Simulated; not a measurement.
Run report: HfN₂, geometry relaxation (part 1 of 2)

The run: geometry relaxation of HfN₂ (6 atoms in the cell). Method and program: DFT r2SCAN, scalar-relativistic, plane waves, PAW, no spin polarisation.

The structure was made by swapping elements on the sites of another compound; it need not be a known phase. It belongs to a series of runs on one base structure; here: O -> N on all its sites, cell and atoms relaxed. Figures and captions count atoms from 1; the log counts them from 0 in places.

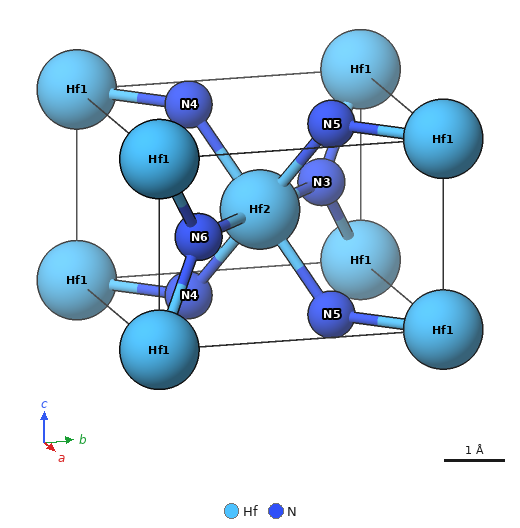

*The structure as given in the input (ball-and-stick view of the cell of the calculation, seen slightly off an axis; atoms are numbered from 1 in the order of the input). An atom can appear more than once, as a periodic image.*

Near neighbours in the periodic cell (some may lie outside the picture): Hf has 6 N at 2.13 Å; N has 3 Hf at 2.13 Å.

## The input
```yaml
crystal:
  lattice:
    - [4.9392647632, 0.0, 0.0]
    - [0.0, 4.9392647632, 0.0]
    - [0.0, 0.0, 3.2876150308]
  atoms:
    - { symbol: Hf, position: [0.0, 0.0, 0.0] }
    - { symbol: Hf, position: [0.5, 0.5, 0.5] }
    - { symbol: "N", position: [0.1949191829, 0.8050808171, 0.5] }
    - { symbol: "N", position: [0.3050808171, 0.3050808171, 0.0] }
    - { symbol: "N", position: [0.6949191829, 0.6949191829, 0.0] }
    - { symbol: "N", position: [0.8050808171, 0.1949191829, 0.5] }
basis:
  ecutwfc: 500
kpoints:
  mp_grid: { grid: [8, 8, 12] }
hamiltonian:
  xc: r2scan
scf:
  occupations: { method: gaussian, width: 0.1 }
output:
  forces: true
  stress: true
  eigenvalues: true
relax:
  adjacent_minimum: "off"
  f_tol: 0.01
  max_steps: 60
  cell: { stress_tol: 0.1 }
```

Command:
```bash
dft run input.yaml --threads 1 --pin off --max-ram 2560MiB --backend cpu --events-out ev --progress --plain --runs-dir out
```

## Log
```
Engine: dft, aarch64-unknown-linux-gnu
Pseudopotentials: kind: paw
Pseudopotential: Hf, paw, valence charge 26, recommended cutoff 500 eV (meta_gga), Hf.paw
Pseudopotential: N, paw, valence charge 5, recommended cutoff 500 eV (meta_gga), N.paw
Functional definition: r2SCAN
  parameter k0 = 0.174
  parameter k1 = 0.065
  parameter a1 = 4.9479
  exchange = r2scan_x(k0 = k0, k1 = k1, a1 = a1)
  correlation = r2scan_c
Crystal: 6 atoms, lattice volume = 80.206 Å³
Basis set: ecut = 500 eV, 1967 PW (Γ), exchange–correlation on 160×160×96 points (64 copies of the dense FFT grid, shifted against one another)
Bands: 44, of which v1, the nominal top of the filled ones, is band 36 counted from 1 (35 counted from 0)
Symmetry: 16 space group operations
Space group: P42/mnm (ITA 136), of the structure as read, at distance tolerance 4.3e-5 Å
k-points: 105 of 768
Non-local potential: Hf, projectors of the file, l = 0: 3, l = 1: 2, l = 2: 2, l = 3: 3
Non-local potential: N, projectors of the file, l = 0: 2, l = 1: 2, l = 2: 1
PAW form: soft (Blöchl's): semilocal exchange-correlation on the pseudo side does not see the compensation charge
PAW frozen core: Hf, regenerated for the run's functional (the file was generated under x = pbe(κ = 0.804, μ = 0.2195149727645171), c = pbe(β = 0.06672455060314922))
PAW frozen core: N, regenerated for the run's functional (the file was generated under x = pbe(κ = 0.804, μ = 0.2195149727645171), c = pbe(β = 0.06672455060314922))
PAW one-centre angular grid: Hf, 974 points (default); XC on 160 Gauss nodes
PAW one-centre angular grid: N, 302 points (default); XC on 160 Gauss nodes
Initial density: superposition of atomic densities (neutral atoms: chi_scale 0, normalization atom), corrected by the library's trained network
Initial wavefunctions: pseudopotential atomic-orbital guess
Functional: x = r2scan, c = r2scan; τ floored in thin density (d = 2e-4 eV/Å³)
SCF iter   1: F=—  HF=-33006.657283 eV  |F-HF|=—  |Δ(HF+E_count)|=         —  Δρ=1.00e-2  dr2=4.45e-2  dr2_τ=2.83e-1  ethr=1.77e-3  ⟨swp⟩=5.1  Hψ=14502  notcnv=0  defer=59
preconditioner: auto → LDOS  [metal: Δε(μ)=0.011 eV  Ē_g=16.601 eV  σ=0.100 eV  W_gap=0.06  n_scr=30 (ndim 8)  ℏωp=34.2 eV  f_vac=0.041  D(μ)=4.55/eV (n_scr^D=46)  β→1.0]
SCF iter   2: F=—  HF=-33006.784296 eV  |F-HF|=—  |Δ(HF+E_count)|=   1.27e-1  Δρ=8.71e-3  dr2=5.13e-2  dr2_τ=8.65e-3  ethr=6.18e-5  ⟨swp⟩=3.0  Hψ=11359  notcnv=0  defer=180
SCF iter   3: F=—  HF=-33006.706799 eV  |F-HF|=—  |Δ(HF+E_count)|=   7.75e-2  Δρ=1.53e-3  dr2=1.53e-3  dr2_τ=1.69e-4  ethr=6.18e-5  ⟨swp⟩=2.0  Hψ=8878  notcnv=0  defer=180
SCF iter   4: F=—  HF=-33006.706571 eV  |F-HF|=—  |Δ(HF+E_count)|=   2.27e-4  Δρ=4.61e-4  dr2=1.13e-4  dr2_τ=3.18e-5  ethr=2.12e-6  ⟨swp⟩=2.0  Hψ=8232  notcnv=0  defer=180
SCF iter   5: F=—  HF=-33006.706538 eV  |F-HF|=—  |Δ(HF+E_count)|=   3.27e-5  Δρ=9.93e-5  dr2=5.30e-6  dr2_τ=6.26e-7  ethr=1.58e-7  ⟨swp⟩=2.0  Hψ=8234  notcnv=0  defer=180
SCF iter   6: F=—  HF=-33006.706534 eV  |F-HF|=—  |Δ(HF+E_count)|=   4.04e-6  Δρ=2.36e-5  dr2=3.29e-7  dr2_τ=2.94e-8  ethr=7.36e-9  ⟨swp⟩=2.0  Hψ=8242  notcnv=0  defer=180
SCF iter   7: F=-33006.706534 eV  HF=-33006.706534 eV  |F-HF|=2.50e-9  |Δ(HF+E_count)|=   1.30e-7  Δρ=2.82e-6  dr2=4.43e-9  dr2_τ=8.39e-10  ethr=1.39e-10  ⟨swp⟩=9.3  Hψ=19297  notcnv=0
SCF 1 converged in 7 iterations: F = -33006.706534 eV  dr2 = 4.43e-9
  greatest PAW one-centre occupation: 0.998 electrons in one spin orbital (limit 2), on the Hf atom at site 0 (counted from 0), in its partial waves of l = 3
relax step   1: F+E_penalty+E_count = -33006.70653446 eV  Δ(F+E_penalty+E_count) = +0.000e0 eV  max|allowed force component| = 4.216e-1 eV/Å  Δτ_max = 0.0000 Å  P = +3.937 GPa  Ω = 80.206 Å³  (7 SCF iters, dr2 threshold 1.00e-7 eV, accepted)
Crystal: 6 atoms, lattice volume = 82.115 Å³
Basis set: ecut = 500 eV, 2039 PW (Γ), exchange–correlation on 160×160×96 points (64 copies of the dense FFT grid, shifted against one another)
Initial density: handed on by an earlier stage of this run
Initial wavefunctions: those handed on with the density
iter 1 solved again at ethr=2.30e-5 eV; its pass at ethr=3.10e-3 eV (dr2=1.65e-2 eV) is discarded
SCF iter   1: F=—  HF=-33006.716725 eV  |F-HF|=—  |Δ(HF+E_count)|=         —  Δρ=7.04e-3  dr2=1.66e-2  dr2_τ=1.16e-1  ethr=2.30e-5  ⟨swp⟩=2.0  Hψ=22123  notcnv=0
preconditioner: auto → LDOS  [metal: Δε(μ)=0.003 eV  Ē_g=16.357 eV  σ=0.100 eV  W_gap=0.02  n_scr=30 (ndim 8)  ℏωp=33.8 eV  f_vac=0.060  D(μ)=4.56/eV (n_scr^D=46)  β→1.0]
SCF iter   2: F=—  HF=-33006.757008 eV  |F-HF|=—  |Δ(HF+E_count)|=   4.03e-2  Δρ=1.48e-3  dr2=1.92e-3  dr2_τ=6.30e-5  ethr=2.30e-5  ⟨swp⟩=2.0  Hψ=8772  notcnv=0
SCF iter   3: F=—  HF=-33006.756905 eV  |F-HF|=—  |Δ(HF+E_count)|=   1.03e-4  Δρ=4.59e-4  dr2=9.14e-5  dr2_τ=6.31e-5  ethr=2.67e-6  ⟨swp⟩=2.0  Hψ=7568  notcnv=0
SCF iter   4: F=—  HF=-33006.757017 eV  |F-HF|=—  |Δ(HF+E_count)|=   1.12e-4  Δρ=2.69e-4  dr2=4.72e-5  dr2_τ=6.11e-6  ethr=1.27e-7  ⟨swp⟩=2.0  Hψ=8422  notcnv=0
SCF iter   5: F=—  HF=-33006.756956 eV  |F-HF|=—  |Δ(HF+E_count)|=   6.06e-5  Δρ=5.61e-5  dr2=2.00e-6  dr2_τ=2.32e-7  ethr=6.56e-8  ⟨swp⟩=2.0  Hψ=8398  notcnv=0
SCF iter   6: F=-33006.756955 eV  HF=-33006.756955 eV  |F-HF|=5.89e-10  |Δ(HF+E_count)|=   1.71e-6  Δρ=9.29e-6  dr2=4.20e-8  dr2_τ=5.40e-9  ethr=8.33e-10  ⟨swp⟩=6.7  Hψ=22131  notcnv=0
SCF 2 converged in 6 iterations: F = -33006.756955 eV  dr2 = 4.20e-8
relax step   2: F+E_penalty+E_count = -33006.75695455 eV  Δ(F+E_penalty+E_count) = -5.042e-2 eV  max|allowed force component| = 2.127e-2 eV/Å  Δτ_max = 0.0328 Å  P = -0.147 GPa  Ω = 82.115 Å³  energy of the carried Pulay correction = -5.478e-4 eV  (6 SCF iters, dr2 threshold 6.00e-7 eV, accepted)
Crystal: 6 atoms, lattice volume = 82.050 Å³
Basis set: ecut = 500 eV, 2065 PW (Γ), exchange–correlation on 160×160×96 points (64 copies of the dense FFT grid, shifted against one another)
iter 1 solved again at ethr=1.18e-6 eV; its pass at ethr=3.10e-3 eV (dr2=8.49e-4 eV) is discarded
SCF iter   1: F=—  HF=-33006.757709 eV  |F-HF|=—  |Δ(HF+E_count)|=         —  Δρ=1.54e-3  dr2=8.23e-4  dr2_τ=3.90e-3  ethr=1.18e-6  ⟨swp⟩=2.9  Hψ=21845  notcnv=0
preconditioner: auto → LDOS  [metal: Δε(μ)=0.008 eV  Ē_g=16.358 eV  σ=0.100 eV  W_gap=0.04  n_scr=30 (ndim 8)  ℏωp=33.8 eV  f_vac=0.055  D(μ)=4.60/eV (n_scr^D=46)  β→1.0]
SCF iter   2: F=—  HF=-33006.759516 eV  |F-HF|=—  |Δ(HF+E_count)|=   1.81e-3  Δρ=3.91e-4  dr2=1.40e-4  dr2_τ=1.18e-5  ethr=1.14e-6  ⟨swp⟩=2.0  Hψ=8422  notcnv=0
SCF iter   3: F=—  HF=-33006.759472 eV  |F-HF|=—  |Δ(HF+E_count)|=   4.45e-5  Δρ=9.85e-5  dr2=5.04e-6  dr2_τ=7.31e-7  ethr=1.94e-7  ⟨swp⟩=2.0  Hψ=7577  notcnv=0
SCF iter   4: F=—  HF=-33006.759474 eV  |F-HF|=—  |Δ(HF+E_count)|=   2.12e-6  Δρ=3.37e-5  dr2=5.70e-7  dr2_τ=5.17e-8  ethr=8.33e-10  ⟨swp⟩=7.0  Hψ=21706  notcnv=0
SCF iter   5: F=-33006.759474 eV  HF=-33006.759474 eV  |F-HF|=1.42e-7  |Δ(HF+E_count)|=   2.68e-7  Δρ=1.21e-5  dr2=6.26e-8  dr2_τ=1.93e-8  ethr=7.91e-10  ⟨swp⟩=5.3  Hψ=19128  notcnv=0
SCF 3 converged in 5 iterations: F = -33006.759474 eV  dr2 = 6.26e-8
  greatest PAW one-centre occupation: 0.998 electrons in one spin orbital (limit 2), on the Hf atom at site 1 (counted from 0), in its partial waves of l = 3
relax step   3: F+E_penalty+E_count = -33006.75947363 eV  Δ(F+E_penalty+E_count) = -2.519e-3 eV  max|allowed force component| = 1.381e-2 eV/Å  Δτ_max = 0.0042 Å  P = -0.281 GPa  Ω = 82.050 Å³  energy of the carried Pulay correction = -5.292e-4 eV  (5 SCF iters, dr2 threshold 6.00e-7 eV, accepted)
Crystal: 6 atoms, lattice volume = 81.937 Å³
iter 1 solved again at ethr=1.16e-7 eV; its pass at ethr=3.10e-3 eV (dr2=8.35e-5 eV) is discarded
SCF iter   1: F=—  HF=-33006.759663 eV  |F-HF|=—  |Δ(HF+E_count)|=         —  Δρ=4.28e-4  dr2=6.71e-5  dr2_τ=4.09e-4  ethr=1.16e-7  ⟨swp⟩=2.0  Hψ=20684  notcnv=0
preconditioner: auto → LDOS  [metal: Δε(μ)=0.006 eV  Ē_g=16.367 eV  σ=0.100 eV  W_gap=0.04  n_scr=30 (ndim 8)  ℏωp=33.8 eV  f_vac=0.055  D(μ)=4.59/eV (n_scr^D=46)  β→1.0]
SCF iter   2: F=—  HF=-33006.759789 eV  |F-HF|=—  |Δ(HF+E_count)|=   1.26e-4  Δρ=9.60e-5  dr2=5.85e-6  dr2_τ=9.49e-7  ethr=9.32e-8  ⟨swp⟩=2.0  Hψ=8401  notcnv=0
SCF iter   3: F=—  HF=-33006.759789 eV  |F-HF|=—  |Δ(HF+E_count)|=   3.32e-7  Δρ=2.78e-5  dr2=4.32e-7  dr2_τ=6.95e-8  ethr=8.33e-10  ⟨swp⟩=7.0  Hψ=23058  notcnv=0
SCF iter   4: F=-33006.759789 eV  HF=-33006.759789 eV  |F-HF|=4.48e-7  |Δ(HF+E_count)|=   6.31e-8  Δρ=1.48e-5  dr2=1.33e-7  dr2_τ=2.27e-8  ethr=6.00e-10  ⟨swp⟩=5.4  Hψ=19308  notcnv=0
SCF 4 converged in 4 iterations: F = -33006.759789 eV  dr2 = 1.33e-7
relax step   4: F+E_penalty+E_count = -33006.75978865 eV  Δ(F+E_penalty+E_count) = -3.150e-4 eV  max|allowed force component| = 4.092e-4 eV/Å  Δτ_max = 0.0018 Å  P = +0.013 GPa  Ω = 81.937 Å³  energy of the carried Pulay correction = -4.972e-4 eV  (4 SCF iters, dr2 threshold 6.00e-7 eV, accepted)
Basis set: ecut = 500 eV, 2065 PW (Γ), exchange–correlation on 160×160×100 points (64 copies of the dense FFT grid, shifted against one another)
Initial wavefunctions: pseudopotential atomic-orbital guess (no wavefunctions were taken with the density)
iter 1 solved again at ethr=1.05e-7 eV; its pass at ethr=3.10e-3 eV (dr2=7.58e-5 eV) is discarded
SCF iter   1: F=—  HF=-33006.760290 eV  |F-HF|=—  |Δ(HF+E_count)|=         —  Δρ=5.54e-5  dr2=2.47e-7  dr2_τ=3.77e-7  ethr=1.05e-7  ⟨swp⟩=3.3  Hψ=27936  notcnv=0
preconditioner: auto → LDOS  [metal: Δε(μ)=0.006 eV  Ē_g=16.365 eV  σ=0.100 eV  W_gap=0.03  n_scr=30 (ndim 8)  ℏωp=33.8 eV  f_vac=0.055  D(μ)=4.59/eV (n_scr^D=46)  β→1.0]
SCF iter   2: F=—  HF=-33006.760295 eV  |F-HF|=—  |Δ(HF+E_count)|=   5.35e-6  Δρ=2.32e-5  dr2=3.08e-7  dr2_τ=6.44e-8  ethr=3.43e-10  ⟨swp⟩=2.9  Hψ=10285  notcnv=0
SCF iter   3: F=—  HF=-33006.760294 eV  |F-HF|=—  |Δ(HF+E_count)|=   6.48e-7  Δρ=4.52e-6  dr2=1.46e-8  dr2_τ=1.56e-9  ethr=3.43e-10  ⟨swp⟩=2.0  Hψ=8410  notcnv=0
SCF iter   4: F=—  HF=-33006.760294 eV  |F-HF|=—  |Δ(HF+E_count)|=   6.34e-9  Δρ=9.96e-7  dr2=5.32e-10  dr2_τ=2.23e-10  ethr=2.03e-11  ⟨swp⟩=2.0  Hψ=8408  notcnv=0
SCF iter   5: F=-33006.760294 eV  HF=-33006.760294 eV  |F-HF|=0.00e0  |Δ(HF+E_count)|=  3.86e-10  Δρ=2.45e-7  dr2=4.72e-11  dr2_τ=2.47e-12  ethr=1.00e-12  ⟨swp⟩=4.2  Hψ=16668  notcnv=0
SCF 5 converged in 5 iterations: F = -33006.760294 eV  dr2 = 4.72e-11
relax step   5: F+E_penalty+E_count = -33006.76029422 eV  Δ(F+E_penalty+E_count) = -5.056e-4 eV  max|allowed force component| = 3.722e-4 eV/Å  Δτ_max = 0.0000 Å  P = +0.015 GPa  Ω = 81.937 Å³  stress off target by 1.97e-2 GPa  SCF on the basis re-selected at this cell (its energy is not comparable with the rows above)  (5 SCF iters)
```

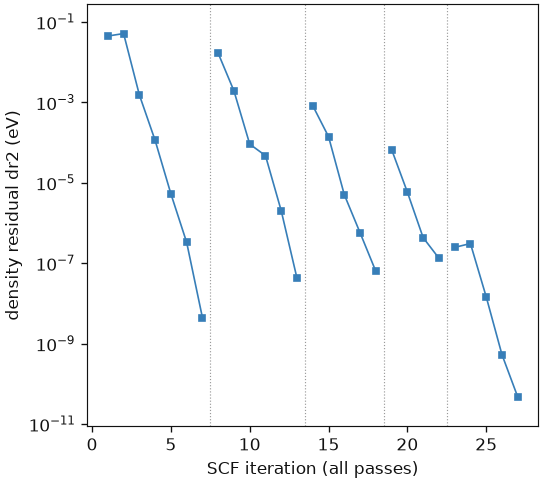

*Convergence of the self-consistent field: density residual dr2 against the SCF iteration. The dotted lines part the SCF passes of the relaxation: geometry steps, rejected trials and re-solves on a re-selected basis.*

The 5 passes take 4 to 7 iterations each, 27 in all.

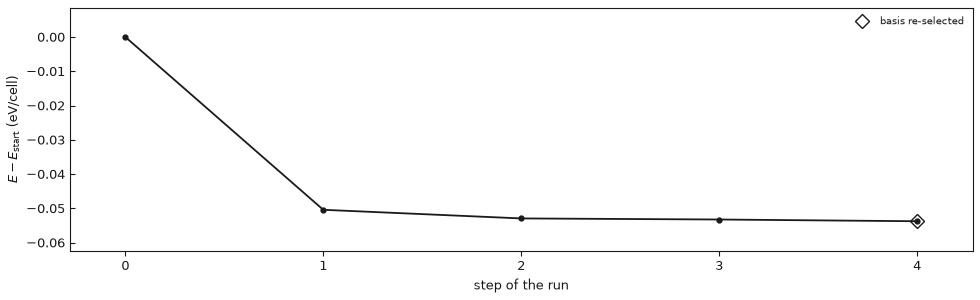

*Progress of the relaxation, step by step (the first geometry is step 0 here and step 1 in the log).*

Timing: the r2SCAN cell relaxation behind this (6 atoms in its input) took 3.6 min of wall time on one thread of Arm Neoverse V2, with a peak memory of 0.77 GiB. The host was shared, and the program was a development build.
